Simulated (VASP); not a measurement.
# Electronic density of states of Ba

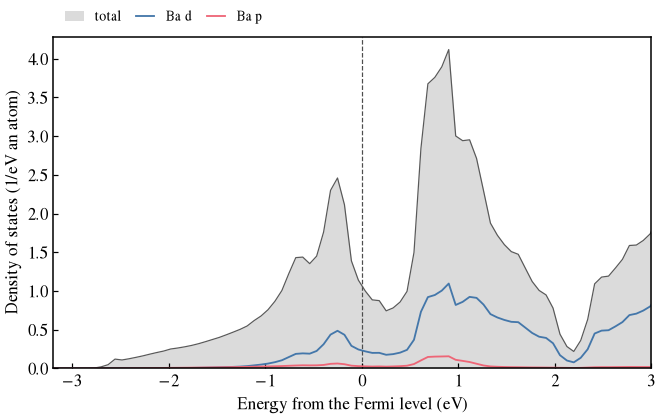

Barium (Ba), cubic, space group Im3̄m (No. 229), a = 5.045 Å. An r²SCAN calculation by VASP (8 × 8 × 8 k-points). The cell was relaxed with r²SCAN. Zero is the Fermi level.

At the Fermi level there are 1.1 states per eV and atom. The filled states reach without a break from zero down to about −2.7 eV and hold 2 electrons an atom. The run's other 8 electrons an atom lie deeper. What lies between the atoms' spheres is in the total alone. The run leaves out spin–orbit coupling, which splits some of these states by up to a few tenths of an eV.

The run (VASP, SCF and DOS, r2SCAN, Ba, 1 atom, k-mesh 8×8×8, cutoff 400 eV) took 1.8 min on 2 MPI ranks of AMD EPYC 7R13 (Zen 3), shared host.
